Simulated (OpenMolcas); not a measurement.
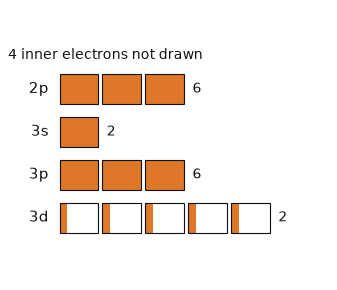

**Figure 1.** The outer shells of the leading configuration of the lowest level: a box for each of the 2l + 1 orbitals, shaded by the share of the shell that is filled, with the electron count at the right.

## Multiconfigurational calculation for V³⁺

System: V³⁺, among 6 point charges of −1.5 e at 1.76 Å, octahedron (Oh), whose field is part of the energies.
Method: state-averaged SS-CASPT2, IPEA shift 0.25, imaginary shift 0.1 hartree, closed shells 3s 3p correlated, active space 2 electrons in the shell 3d, basis ANO-RCC-VDZP, DKH2 scalar Hamiltonian, spin-orbit coupling by RASSI with atomic mean-field integrals (OpenMolcas).

## Input file
```
&GATEWAY
Coord
1

V 0.0 0.0 0.0
Basis=ANO-RCC-VDZP
Group=XYZ
NoMove
AngMom=0.0 0.0 0.0
AMFI
XField
3 Angstrom 0
1.760000 0.000000 0.000000 -1.500000
0.000000 1.760000 0.000000 -1.500000
0.000000 0.000000 1.760000 -1.500000
&SEWARD
&RASSCF
FileOrb=start.orb
Symmetry=1
Spin=3
nActEl=2 0 0
Inactive=3 6
Ras2=5 0
CIRoot=10 10 1
SDav=10
CIMx=300
Iter=120 100
PrWF=0.3
OrbListing=Nothing
MaxOrb=0
>>> COPY $Project.JobIph JOB001
&RASSCF
FileOrb=start.orb
Symmetry=1
Spin=1
nActEl=2 0 0
Inactive=3 6
Ras2=5 0
CIRoot=15 15 1
SDav=15
CIMx=300
Iter=120 100
PrWF=0.3
OrbListing=Nothing
MaxOrb=0
>>> COPY $Project.JobIph JOB002
&RASSI
NrOfJobIphs=2 10 15
1 2 3 4 5 6 7 8 9 10
1 2 3 4 5 6 7 8 9 10 11 12 13 14 15
IphNames
JOB001
JOB002
EJob
SpinOrbit
DIPRint=1.0
SOCoupling=1000.0
Subsets=2
Property=9
'ANGMOM' 1 'ANGMOM' 2 'ANGMOM' 3 'MLTPL  1' 1 'MLTPL  1' 2 'MLTPL  1' 3
'AMFI' 1 'AMFI' 2 'AMFI' 3
SOProperty=3
'ANGMOM' 1 'ANGMOM' 2 'ANGMOM' 3
>>> COPY JOB001 $Project.JobIph
&CASPT2
Multistate=10 1 2 3 4 5 6 7 8 9 10
NoMult
Frozen=2 3
IPEA=0.25
Imaginary=0.1
MaxIter=60
WThr=0.0 0.3 0.05
PrWF=0.5
NoMix
>>> COPY JOB002 $Project.JobIph
&CASPT2
Multistate=15 1 2 3 4 5 6 7 8 9 10 11 12 13 14 15
NoMult
Frozen=2 3
IPEA=0.25
Imaginary=0.1
MaxIter=60
WThr=0.0 0.3 0.05
PrWF=0.5
NoMix
```

The file start.orb holds starting orbitals from an earlier step. A driver script formed the levels outside the program, from RASSI's spin-orbit matrix and the CASPT2 energies (for multi-state variants, the effective Hamiltonian), averaged over the components of each term or state. The log and the time are those of the CASPT2 step.

Hardware: 1 thread of Intel Xeon (Sapphire Rapids), 10 GiB of memory available, shared host.

Run as:
```bash
OMP_NUM_THREADS=1 MOLCAS_MEM=1689 MOLCAS_PROJECT=a pymolcas a.inp > a.log  # once for each step of the input, in one work folder
```

## Output (extracts)
```
--- CASPT2 ---
Orbital specifications:
      -----------------------

      Symmetry species                           1   2
                                                ag  au
      Frozen orbitals                            2   3
      Inactive orbitals                          1   3
      Active orbitals                            5   0
      Secondary orbitals                         7  13
      Deleted orbitals                           0   0
      Number of basis functions                 15  19
Type of calculation                        SS-CASPT2
      Fock operator                              state-specific
      IPEA shift                                 0.25
      Real shift                                 0.00
      Imaginary shift                            0.10
      The input orbitals will be transformed to quasi-canonical
Reference energy:        -954.5259689941
      E2 (Non-variational):      -0.2137362871
      Shift correction:          -0.0000994608
      E2 (Variational):          -0.2138357479
      Total energy:            -954.7398047420
      Residual norm:              0.0000004612
      Reference weight:           0.96035
      Contributions to the CASPT2 correlation energy
      Active & Virtual Only:         -0.0047318978
      One Inactive Excited:          -0.0725721797
      Two Inactive Excited:          -0.1364322096
Reference energy:        -954.5259689941
      E2 (Non-variational):      -0.2130663386
      Shift correction:          -0.0000968628
      E2 (Variational):          -0.2131632014
      Total energy:            -954.7391321955
      Residual norm:              0.0000004726
      Reference weight:           0.96070
      Contributions to the CASPT2 correlation energy
      Active & Virtual Only:         -0.0046605903
      One Inactive Excited:          -0.0720817253
      Two Inactive Excited:          -0.1363240231
::    CASPT2 Root  1     Total energy:   -954.73980474
::    CASPT2 Root  2     Total energy:   -954.73913220
::    CASPT2 Root  3     Total energy:   -954.73913241
::    CASPT2 Root  4     Total energy:   -954.70548001
::    CASPT2 Root  5     Total energy:   -954.70549444
::    CASPT2 Root  6     Total energy:   -954.70540106
::    CASPT2 Root  7     Total energy:   -954.66677591
::    CASPT2 Root  8     Total energy:   -954.65065786
::    CASPT2 Root  9     Total energy:   -954.65065797
::    CASPT2 Root 10     Total energy:   -954.64974818
--- CASPT2 ---
Orbital specifications:
      -----------------------

      Symmetry species                           1   2
                                                ag  au
      Frozen orbitals                            2   3
      Inactive orbitals                          1   3
      Active orbitals                            5   0
      Secondary orbitals                         7  13
      Deleted orbitals                           0   0
      Number of basis functions                 15  19
Type of calculation                        SS-CASPT2
      Fock operator                              state-specific
      IPEA shift                                 0.25
      Real shift                                 0.00
      Imaginary shift                            0.10
      The input orbitals will be transformed to quasi-canonical
Reference energy:        -954.4596238455
      E2 (Non-variational):      -0.2243658492
      Shift correction:          -0.0001391554
      E2 (Variational):          -0.2245050046
      Total energy:            -954.6841288501
      Residual norm:              0.0000006940
      Reference weight:           0.95621
      Contributions to the CASPT2 correlation energy
      Active & Virtual Only:         -0.0095883931
      One Inactive Excited:          -0.0728606206
      Two Inactive Excited:          -0.1419168355
Reference energy:        -954.4596238455
      E2 (Non-variational):      -0.2243452246
      Shift correction:          -0.0001391931
      E2 (Variational):          -0.2244844177
      Total energy:            -954.6841082632
      Residual norm:              0.0000007131
      Reference weight:           0.95623
      Contributions to the CASPT2 correlation energy
      Active & Virtual Only:         -0.0095809576
      One Inactive Excited:          -0.0728491075
      Two Inactive Excited:          -0.1419151594
::    CASPT2 Root  1     Total energy:   -954.68412885
::    CASPT2 Root  2     Total energy:   -954.68410826
::    CASPT2 Root  3     Total energy:   -954.68388176
::    CASPT2 Root  4     Total energy:   -954.67932363
::    CASPT2 Root  5     Total energy:   -954.67934921
::    CASPT2 Root  6     Total energy:   -954.63600963
::    CASPT2 Root  7     Total energy:   -954.63491115
::    CASPT2 Root  8     Total energy:   -954.63563872
::    CASPT2 Root  9     Total energy:   -954.63150047
::    CASPT2 Root 10     Total energy:   -954.61935380
::    CASPT2 Root 11     Total energy:   -954.61998568
::    CASPT2 Root 12     Total energy:   -954.62040608
::    CASPT2 Root 13     Total energy:   -954.59393336
::    CASPT2 Root 14     Total energy:   -954.59401630
::    CASPT2 Root 15     Total energy:   -954.50129038
```

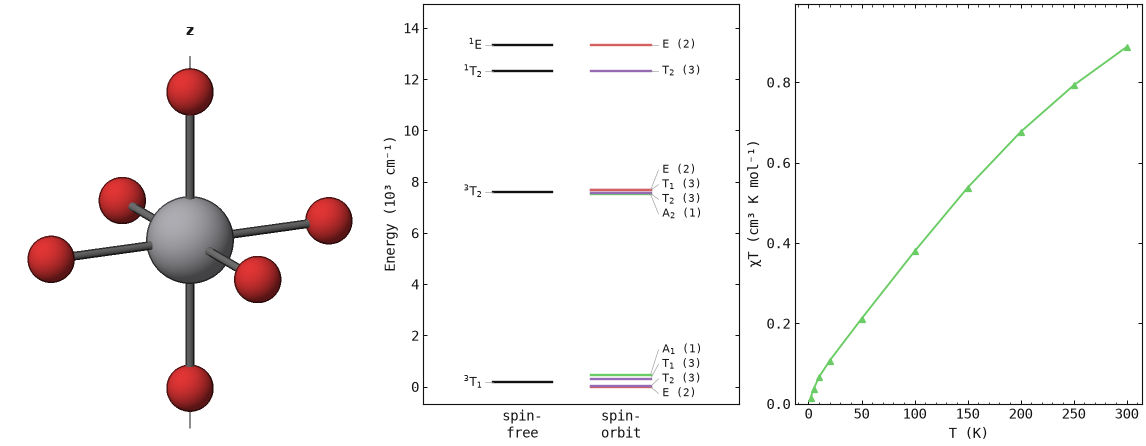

**Figure 2.** V³⁺ (3d²) among 6 point charges of −1.5 e at 1.76 Å, arranged as: octahedron (Oh), with its levels and susceptibility. Labels give the representation in O, Td, D4 or D3 as the site allows (double group for half-integer spin) where it could be assigned and, in brackets, the degeneracy; spin-free states, where drawn, share the zero of the spin-orbit levels. Powder susceptibility by Van Vleck's formula. The ground level is E, doubly degenerate, 100 % from states of spin multiplicity 3. Its principal g values are all close to zero. The next level lies at 12 cm⁻¹ (T₂). The lowest spin-free state is ³T₁, from the free-ion F term; of the same spin there follows at 7,440 cm⁻¹ (³T₂) above it. χT is 0.0152 cm³ K mol⁻¹ at 2 K and 0.888 at 300 K, an effective moment of 2.67 μB.

## Summary

- outcome: converged; degenerate states are split by up to 241 cm⁻¹
- energy of the lowest spin-free term: −954.73936 hartree
- energy of the lowest spin-orbit level: −954.74014 hartree
- CASPT2 correlation energy: −0.2134 hartree
- largest spread among components of a term: 241.1 cm⁻¹
- lowest reference weight: 0.946
- wall time: 1.6 s

## Notes

The components of ¹T2, which symmetry makes degenerate, are split by 241 cm⁻¹ in CASPT2, and those of 4 more by over 50 cm⁻¹. This is an artefact; the levels of such states rest on averages and are uncertain by about as much. Caveats: point charges lack covalency, field too small at true ligand charges.
